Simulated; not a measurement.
# Charge states of Li_i in Li₃VO₄

A Li interstitial, placed in a void with 6 neighbours (Li_i) in Li₃VO₄ (Pmn2₁), in a supercell of 64 atoms. The energies are LDA results of an electronic-structure code, at geometries from PBEsol. Formation energies are given with chemical potentials of the pure elements. For Li this is the Li-rich limit, where the defect costs the least; other conditions shift all charge states alike. The solid line is the lowest formation energy, dotted lines continue each charge state, and the slope is the charge.

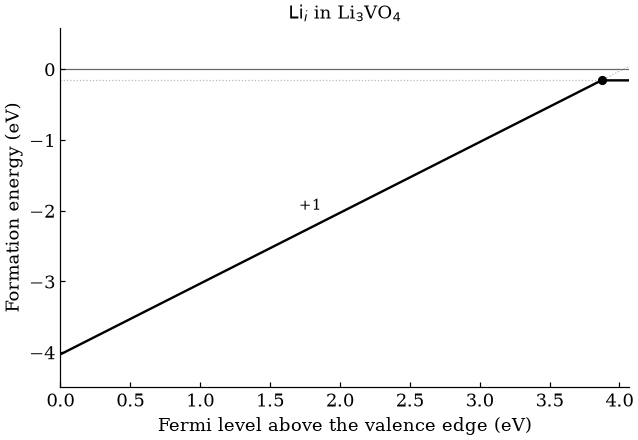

From the valence edge to the conduction edge the lowest charge state goes +1 → 0. The transition level is ε(+1/0) = 3.87 eV above the valence edge. ε(+1/0) lies so close to a band edge that a cell of 64 atoms can't tell it from a shallow level. The formation energy is negative throughout the gap, which means that the host isn't stable against this defect under these conditions.

Charge states from +1 to −1 were run. In charge state −1 carriers would sit in a band of the host, so it is left out. Only this site was run; in some charge states another one may be lower. Charged states carry corrections for the periodic images and the potential's zero, of up to 0.31 eV. LDA gives a gap of 4.07 eV, probably less than the measured one, and it can misplace deep levels by an eV or more. The host's structure is taken as given; whether Li₃VO₄ has it at room conditions isn't tested.

Unless a measurement is named, the values are calculated.

Wall times in the study that this comes from, which may hold more runs than are used here, all on 4 threads of Arm Neoverse V2, shared host:

| run | level | formula | atoms | charge | k-mesh | cutoff | wall time |
| --- | --- | --- | --- | --- | --- | --- | --- |
| SCF | LDA | Li25V8O32 | 65 | -1 | 1×1×1 | 420 eV | 16 s |
| SCF and fields at the nuclei | LDA, spin-polarised | Li25V8O32 | 65 | 0 | 1×1×1 | 420 eV | 41 s |
| SCF | LDA | Li25V8O32 | 65 | +1 | 1×1×1 | 420 eV | 7.5 s |
| SCF | LDA | Li3VO4 | 64 | 0 | 1×1×1 | 420 eV | 9.6 s |
| place-levels (post-processing) | LDA | Li25V8O32 | 65 | 0 | – | – | 0.27 s |

Each time is that of one step. Some steps read the files of earlier runs, which need not all be listed here.
